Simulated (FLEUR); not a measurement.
## ScCo2: parallel and opposed starts

Aim: find out whether ScCo2 carries moments, and which collinear order costs least.

Program: FLEUR MaX-R8.1. Level of theory: PBE; all-electron FLAPW, Dirac cores, scalar-relativistic bands. Results are calculated unless marked as measured.

## 1. Starting point

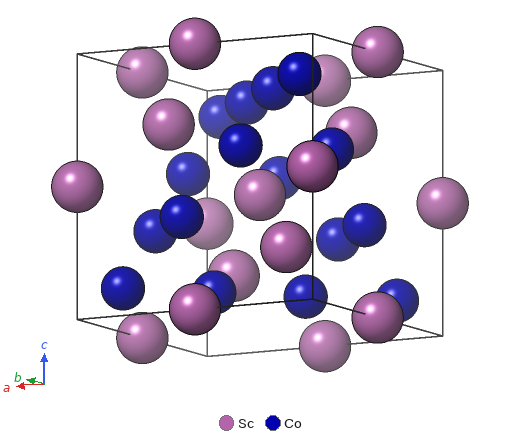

Start, viewed from a free direction; scandium purple, cobalt blue. This picture shows the conventional cell, with its axes. Some periodic images of atoms are drawn too.

Coordinates:

```
Sc Co
1.0
     0.00000    3.44500    3.44500
     3.44500    0.00000    3.44500
     3.44500    3.44500    0.00000
Sc Co
2 4
Direct
  0.00000 0.00000 0.00000
  0.25000 0.25000 0.25000
  0.62500 0.62500 0.62500
  0.12500 0.62500 0.62500
  0.62500 0.62500 0.12500
  0.62500 0.12500 0.62500
```

## 2. Order 1, typed as ferro ++++

The parallel start comes first: it shows whether parallel moments hold.

inpgen writes inp.xml from crystal.txt; cutoffs, mixing, functional, smearing and local orbitals are then set in the file. The k list default-1 (kpts.xml, not shown) is a Γ-centred 8×8×8 mesh; where the ranks do not divide the number of points, some are split in two of half the weight.

File inp.xml:

```
<?xml version="1.0" encoding="UTF-8" standalone="no"?>
<fleurInput fleurInputVersion="0.39">
   <comment>
      ScCo2
   </comment>
   <calculationSetup>
      <cutoffs Kmax="3.66" Gmax="11.0" GmaxXC="11.0" numbands="0"/>
      <scfLoop itmax="90" minDistance="0.00002" maxIterBroyd="15" imix="Anderson" alpha="0.05" precondParam="0.0" spinf="2.0" sdNocoIR="T"/>
      <coreElectrons ctail="T" frcor="F" kcrel="0" coretail_lmax="0"/>
      <xcFunctional name="pbe" relativisticCorrections="F"/>
      <magnetism jspins="2"/>
      <soc l_soc="F" theta="0.0" phi="0.0" spav="F"/>
      <expertModes spex="0" secvar="F"/>
      <geometryOptimization l_f="F" forcealpha="1.0" forcemix="BFGS" epsdisp="0.00001" epsforce="0.00001"/>
      <ldaU l_linMix="F" mixParam="0.05" spinf="1.0"/>
   </calculationSetup>
   <cell>
      <bzIntegration valenceElectrons="90.0" mode="hist" fermiSmearingEnergy="0.00293995">
         <kPointListSelection listName="default-1"/>
         <xi:include xmlns:xi="http://www.w3.org/2001/XInclude" href="kpts.xml"> </xi:include>
      </bzIntegration>
      <xi:include xmlns:xi="http://www.w3.org/2001/XInclude" href="sym.xml"> </xi:include>
      <bulkLattice scale="1.0">
         <bravaisMatrix>
            <row-1>    0.0000000000000000     6.5101064992469997     6.5101064992469997</row-1>
            <row-2>    6.5101064992469997     0.0000000000000000     6.5101064992469997</row-2>
            <row-3>    6.5101064992469997     6.5101064992469997     0.0000000000000000</row-3>
         </bravaisMatrix>
      </bulkLattice>
   </cell>
   <atomSpecies>
      <species name="Scandium (Sc)" element="Sc" atomicNumber="21">
         <mtSphere radius="2.8" gridPoints="925" logIncrement="0.013"/>
         <atomicCutoffs lmax="10" lnonsphr="8"/>
         <electronConfig flipSpins="F">
            <coreConfig>(1s1/2) (2s1/2) (2p1/2) (2p3/2)</coreConfig>
            <valenceConfig>(3s1/2) (3p1/2) (3p3/2) (4s1/2) (3d3/2) (3d5/2)</valenceConfig>
            <stateOccupation state="(3d3/2)" spinUp="0.200000" spinDown="0.200000"/>
            <stateOccupation state="(3d5/2)" spinUp="0.300000" spinDown="0.300000"/>
         </electronConfig>
         <energyParameters s="4" p="4" d="3" f="4"/>
         <lo type="SCLO" l="0" n="3" eDeriv="0"/>
         <lo type="SCLO" l="1" n="3" eDeriv="0"/>
      </species>
      <species name="Cobalt (Co2.000" element="Co" atomicNumber="27">
         <mtSphere radius="2.24" gridPoints="741" logIncrement="0.016"/>
         <atomicCutoffs lmax="8" lnonsphr="6"/>
         <electronConfig flipSpins="F">
            <coreConfig>(1s1/2) (2s1/2) (2p1/2) (2p3/2)</coreConfig>
            <valenceConfig>(3s1/2) (3p1/2) (3p3/2) (4s1/2) (3d3/2) (3d5/2)</valenceConfig>
            <stateOccupation state="(3d3/2)" spinUp="1.5" spinDown="1.3"/>
            <stateOccupation state="(3d5/2)" spinUp="3.0" spinDown="1.2"/>
         </electronConfig>
         <energyParameters s="4" p="4" d="3" f="4"/>
         <lo type="SCLO" l="0" n="3" eDeriv="0"/>
         <lo type="SCLO" l="1" n="3" eDeriv="0"/>
      </species>
   </atomSpecies>
   <atomGroups>
      <atomGroup species="Scandium (Sc)">
         <relPos label="                   1">-1.000/8.000 -1.000/8.000 -1.000/8.000</relPos>
         <relPos label="                   2">1.000/8.000 1.000/8.000 1.000/8.000</relPos>
         <force calculate="T" relaxXYZ="TTT"/>
      </atomGroup>
      <atomGroup species="Cobalt (Co2.000">
         <relPos label="                   3">1.000/2.000 1.000/2.000 1.000/2.000</relPos>
         <relPos label="                   4">.0000000000 1.000/2.000 1.000/2.000</relPos>
         <relPos label="                   5">1.000/2.000 1.000/2.000 .0000000000</relPos>
         <relPos label="                   6">1.000/2.000 .0000000000 1.000/2.000</relPos>
         <force calculate="T" relaxXYZ="TTT"/>
      </atomGroup>
   </atomGroups>
   <output dos="F" band="F" slice="F">
      <bandDOS minEnergy="-.5*Htr" maxEnergy="0.5*Htr" sigma="0.015" storeEVData="T"/>
      <plotting iplot="0" polar="F">
         <plot TwoD="T" vec1="  1.0  0.0  0.0" vec2="  0.0  1.0  0.0" vec3="  0.0  0.0  1.0" zero="  0.0  0.0  0.0" file="plot"/>
      </plotting>
      <moessbauerParams electricFieldGradient="F" isomerShift="F" coreHyperfine="F" valenceHyperfine="F"/>
   </output>
</fleurInput>
```

File crystal.txt:

```
ScCo2
&input film=F cartesian=F /
0.00000000000  3.44500000000  3.44500000000
3.44500000000  0.00000000000  3.44500000000
3.44500000000  3.44500000000  0.00000000000
1.8897261246
1.0 1.0 1.0

6
21 0.00000000000  0.00000000000  0.00000000000
21 0.25000000000  0.25000000000  0.25000000000
27 0.62500000000  0.62500000000  0.62500000000 : 2.000
27 0.12500000000  0.62500000000  0.62500000000 : 2.000
27 0.62500000000  0.62500000000  0.12500000000 : 2.000
27 0.62500000000  0.12500000000  0.62500000000 : 2.000

&kpt div1=8 div2=8 div3=8 gamma=T /
```

Run with:

```sh
$ OMP_NUM_THREADS=1 inpgen -f crystal.txt > inpgen.log  # inp.xml is then edited as shown
$ OMP_NUM_THREADS=1 mpirun -n 2 fleur_MPI > fleur.log
```

What it wrote:

```text
Welcome to FLEUR        (www.flapw.de)
      MaX-Release 8.1          (www.max-centre.eu)

 ========== k-point set info ==========
 Selected k-point list: default-1
 k-point list type: mesh
 0 x 0 x 0
 Number of k points: 30

 ------------Calculation Setup---------------------------
 Number of MPI-tasks      :            2
 Number of PE/node        :            2
 Number of OMP-threads    :            1
 k-points in parallel     :            2
 pe's per k-point         :            1
 No of k-point loops      :           15
 Eigenvalue solver        :       lapack
 Number of basis functions:          505
 Approximate size of matrices (H+S) per k-point:         0.004 GB
 --------------------------------------------------------
 Iteration:     1   Distance:      21.37947010 me/bohr^3
 Iteration:     2   Distance:      17.67612995 me/bohr^3
 Iteration:     3   Distance:      12.46569137 me/bohr^3
 Iteration:     4   Distance:      15.16201410 me/bohr^3
 Iteration:     5   Distance:      10.40703714 me/bohr^3
 Iteration:     6   Distance:       9.42158478 me/bohr^3
 Iteration:     7   Distance:       4.88809879 me/bohr^3
 Iteration:     8   Distance:       1.65943007 me/bohr^3
 Iteration:     9   Distance:       2.30562549 me/bohr^3
 Iteration:    10   Distance:       1.01434656 me/bohr^3
[... 14 iterations left out ...]
 Iteration:    25   Distance:       0.00129035 me/bohr^3
 Iteration:    26   Distance:       0.00071005 me/bohr^3
 Iteration:    27   Distance:       0.00073985 me/bohr^3
 Iteration:    28   Distance:       0.00042348 me/bohr^3
 Iteration:    29   Distance:       0.00013254 me/bohr^3
 Iteration:    30   Distance:       0.00007005 me/bohr^3
 Iteration:    31   Distance:       0.00006846 me/bohr^3
 Iteration:    32   Distance:       0.00003555 me/bohr^3
 Iteration:    33   Distance:       0.00002868 me/bohr^3
 Iteration:    34   Distance:       0.00001897 me/bohr^3

 ********************************************************************
 Run finished successfully
 Stop message:
   all done
 ********************************************************************

--- out.xml (last complete iteration) ---
<iteration numberForCurrentRun="   34" overallNumber="   34">
         <energyParameters units="Htr">
            <atomicEP atomType="1" spin="1" branch="4s" branchLowest="-1.46" branchHighest="1.54" value="0.2685855907"/>
            <atomicEP atomType="1" spin="1" branch="4p" branchLowest="-0.65" branchHighest="1.96" value="0.3765346050"/>
            <atomicEP atomType="1" spin="1" branch="3d" branchLowest="-9.99" branchHighest="0.57" value="0.3843173586"/>
            <atomicEP atomType="1" spin="1" branch="4f" branchLowest="-9.99" branchHighest="2.44" value="0.6512634530"/>
            <loAtomicEP atomType="1" spin="1" branch="3s" branchLowest="-16.87" branchHighest="-1.46" value="-1.4675942671"/>
            <loAtomicEP atomType="1" spin="1" branch="3p" branchLowest="-13.71" branchHighest="-0.65" value="-0.6832532145"/>
            <atomicEP atomType="2" spin="1" branch="4s" branchLowest="-3.17" branchHighest="1.90" value="0.1815752485"/>
            <atomicEP atomType="2" spin="1" branch="4p" branchLowest="-1.81" branchHighest="2.50" value="0.3175177413"/>
            <atomicEP atomType="2" spin="1" branch="3d" branchLowest="-9.99" branchHighest="0.39" value="0.2574389707"/>
            <atomicEP atomType="2" spin="1" branch="4f" branchLowest="-9.99" branchHighest="3.70" value="0.6339816991"/>
            <loAtomicEP atomType="2" spin="1" branch="3s" branchLowest="-32.44" branchHighest="-3.17" value="-3.1776388618"/>
            <loAtomicEP atomType="2" spin="1" branch="3p" branchLowest="-27.69" branchHighest="-1.81" value="-1.8282340327"/>
            <atomicEP atomType="1" spin="2" branch="4s" branchLowest="-1.46" branchHighest="1.53" value="0.2499394188"/>
            <atomicEP atomType="1" spin="2" branch="4p" branchLowest="-0.66" branchHighest="1.95" value="0.3573528335"/>
            <atomicEP atomType="1" spin="2" branch="3d" branchLowest="-9.99" branchHighest="0.57" value="0.3712482384"/>
            <atomicEP atomType="1" spin="2" branch="4f" branchLowest="-9.99" branchHighest="2.43" value="0.6315611876"/>
            <loAtomicEP atomType="1" spin="2" branch="3s" branchLowest="-16.88" branchHighest="-1.46" value="-1.4741972262"/>
            <loAtomicEP atomType="1" spin="2" branch="3p" branchLowest="-13.71" branchHighest="-0.66" value="-0.6901717312"/>
            <atomicEP atomType="2" spin="2" branch="4s" branchLowest="-3.12" branchHighest="1.93" value="0.1799124047"/>
            <atomicEP atomType="2" spin="2" branch="4p" branchLowest="-1.76" branchHighest="2.53" value="0.3131623222"/>
            <atomicEP atomType="2" spin="2" branch="3d" branchLowest="-9.99" branchHighest="0.43" value="0.2914451998"/>
            <atomicEP atomType="2" spin="2" branch="4f" branchLowest="-9.99" branchHighest="3.73" value="0.6277219554"/>
            <loAtomicEP atomType="2" spin="2" branch="3s" branchLowest="-32.41" branchHighest="-3.12" value="-3.1298147759"/>
            <loAtomicEP atomType="2" spin="2" branch="3p" branchLowest="-27.67" branchHighest="-1.76" value="-1.7816594149"/>
         </energyParameters>
         <bandgap value="0.0090340499" units="eV"/>
         <sumValenceSingleParticleEnergies value="-72.0515868871" units="Htr"/>
         <FermiEnergy value="0.3333367291" units="Htr"/>
         <valenceDensity>
            <mtCharges spin="1">
               <mtCharge atomType="1" total="4.8932109" s="1.1790780" p="3.1601277" d="0.5191753" f="0.0252102"/>
               <mtCharge atomType="2" total="8.5070561" s="1.2160684" p="3.1672818" d="4.1118388" f="0.0090013"/>
            </mtCharges>
            <mtCharges spin="2">
               <mtCharge atomType="1" total="5.1916328" s="1.1928263" p="3.2136132" d="0.7486953" f="0.0276346"/>
               <mtCharge atomType="2" total="7.4241698" s="1.2151203" p="3.1859859" d="3.0114141" f="0.0092156"/>
            </mtCharges>
            <spinDependentCharge spin="1" total="46.7119060" interstitial="2.8972598" mtSpheres="43.8146462"/>
            <spinDependentCharge spin="2" total="43.2880940" interstitial="3.2081495" mtSpheres="40.0799445"/>
            <totalCharge value="90.0000000000"/>
         </valenceDensity>
         <coreStates atomType="     1" atomicNumber=" 21" spin="1" kinEnergy="    357.4641859132" eigValSum="   -219.0216219325" lostElectrons=" 0.000000">
            <state n="1" l="0" j="0.5" energy="-161.0141044694" weight="1.0000000000"/>
            <state n="2" l="0" j="0.5" energy="-16.8743811140" weight="1.0000000000"/>
            <state n="2" l="1" j="0.5" energy="-13.8247519810" weight="1.0000000000"/>
            <state n="2" l="1" j="1.5" energy="-13.6541921840" weight="2.0000000000"/>
         </coreStates>
         <coreStates atomType="     1" atomicNumber=" 21" spin="2" kinEnergy="    357.4475332079" eigValSum="   -219.0277141879" lostElectrons=" 0.000000">
            <state n="1" l="0" j="0.5" energy="-161.0143481712" weight="1.0000000000"/>
            <state n="2" l="0" j="0.5" energy="-16.8760048905" weight="1.0000000000"/>
            <state n="2" l="1" j="0.5" energy="-13.8261462530" weight="1.0000000000"/>
            <state n="2" l="1" j="1.5" energy="-13.6556074366" weight="2.0000000000"/>
         </coreStates>
         <coreStates atomType="     2" atomicNumber=" 27" spin="1" kinEnergy="    624.8186026300" eigValSum="   -393.8965300000" lostElectrons=" 0.000000">
            <state n="1" l="0" j="0.5" energy="-278.3776228658" weight="1.0000000000"/>
            <state n="2" l="0" j="0.5" energy="-32.4370546595" weight="1.0000000000"/>
            <state n="2" l="1" j="0.5" energy="-28.0569604023" weight="1.0000000000"/>
            <state n="2" l="1" j="1.5" energy="-27.5124460362" weight="2.0000000000"/>
         </coreStates>
         <coreStates atomType="     2" atomicNumber=" 27" spin="2" kinEnergy="    625.0455301702" eigValSum="   -393.8228596431" lostElectrons=" 0.000000">
            <state n="1" l="0" j="0.5" energy="-278.3777785072" weight="1.0000000000"/>
            <state n="2" l="0" j="0.5" energy="-32.4143964168" weight="1.0000000000"/>
            <state n="2" l="1" j="0.5" energy="-28.0402572290" weight="1.0000000000"/>
            <state n="2" l="1" j="1.5" energy="-27.4952137450" weight="2.0000000000"/>
         </coreStates>
         <allElectronCharges>
            <spinDependentCharge spin="1" total="76.7119060" interstitial="2.8972598" mtSpheres="73.8146462"/>
            <spinDependentCharge spin="2" total="73.2880940" interstitial="3.2081495" mtSpheres="70.0799445"/>
            <totalCharge value="150.0000000015"/>
         </allElectronCharges>
         <magneticMomentsInMTSpheres units="muBohr">
            <globalMagMoment atomType="1" vec="0.00000   0.00000  -0.29842"/>
            <localMagMoment atomType="1" vec="0.00000   0.00000  -0.29842"/>
            <globalMagMoment atomType="2" vec="0.00000   0.00000   1.08289"/>
            <localMagMoment atomType="2" vec="0.00000   0.00000   1.08289"/>
         </magneticMomentsInMTSpheres>
         <moessbauerParams unitsHFF="kG" unitsIS="e/bohr^3" unitsEFG="Htr/bohr^2">
         </moessbauerParams>
         <totalEnergy value="    -7102.4359406404" units="Htr">
            <sumOfEigenvalues value="    -4099.0278177000">
               <coreElectrons value="-4026.9762308129"/>
               <valenceElectrons value="-72.0515868871"/>
            </sumOfEigenvalues>
            <densityCoulombPotentialIntegral value="-10885.9682396197"/>
            <densityEffectivePotentialIntegral value="-11297.3410746767"/>
            <chargeDenXCDenIntegral value="-317.0038624814"/>
            <FockExchangeEnergyValence value="0.0000000000"/>
            <FockExchangeEnergyCore value="0.0000000000"/>
            <atomTypeDependentContributions atomType="1">
               <electronNucleiInteractionDifferentMTs value="1813.8670272652"/>
               <MadelungTerm value="-13.7607896810"/>
            </atomTypeDependentContributions>
            <atomTypeDependentContributions atomType="2">
               <electronNucleiInteractionDifferentMTs value="6670.7514327228"/>
               <MadelungTerm value="-42.3819656568"/>
            </atomTypeDependentContributions>
            <tkbTimesEntropy value="0.0053920764"/>
            <freeEnergy value="-7102.4413327168"/>
            <extrapolationTo0K value="-7102.4386366786"/>
         </totalEnergy>
         <densityConvergence units="me/bohr^3">
            <chargeDensity spin="1" distance="0.0000098006"/>
            <chargeDensity spin="2" distance="0.0000106966"/>
            <overallChargeDensity distance="0.0000078041"/>
            <spinDensity distance="0.0000189746"/>
         </densityConvergence>
      </iteration>
```

Elapsed: 4.6 min, on 2 MPI ranks of Arm Neoverse N1, shared host; peak memory 0.18 GiB.

Spin moment in the muffin-tin sphere by atom:

```
atom  spin moment in the muffin-tin sphere (μB)
 Sc1                                      -0.30
 Sc2                                      -0.30
 Co3                                       1.08
 Co4                                       1.08
 Co5                                       1.08
 Co6                                       1.08
```

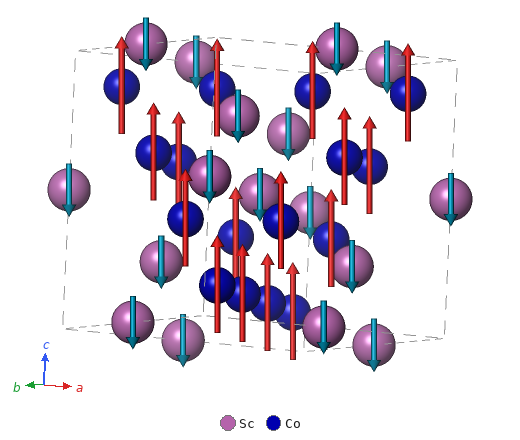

Spin moment in the muffin-tin sphere as arrows, the longest 1.08 μB. Up and down stand for the sign. Arrows give size and sign along the axis of quantisation, drawn up and down the page. Each arrow also spans its atom, so small moments look longer than they are. The two directions have two colours. Some periodic images of atoms are drawn too.

Read from the output:

| Quantity | Value |
| --- | --- |
| free energy | -193267.2744 eV |
| program's band gap on this mesh (in a metal only a level spacing) | 0.009034 eV |
| magnetization | 3.424 μB |
| final state | ferromagnetic, with opposed induced moments |

After 34 cycles the largest moment stands at 1.08 μB.

(Part 1 of 2 ends here.)

[Logs and program files are shortened in this print: banners, set-up blocks, solver, clock and traceback lines can be left out without a mark of their own.]

[Logs are printed without paths, hosts, clocks, repeated set-up lines and the standing remarks that a program may print on its own settings, such as how far it seeks lower states.]

[Hosts, paths, dates, database ids (printed as entryN), source tags and the programs' standing remarks are cut or masked in the printed files.]

[Where a cell is said to come from a database of computed structures, the database is the Materials Project.]
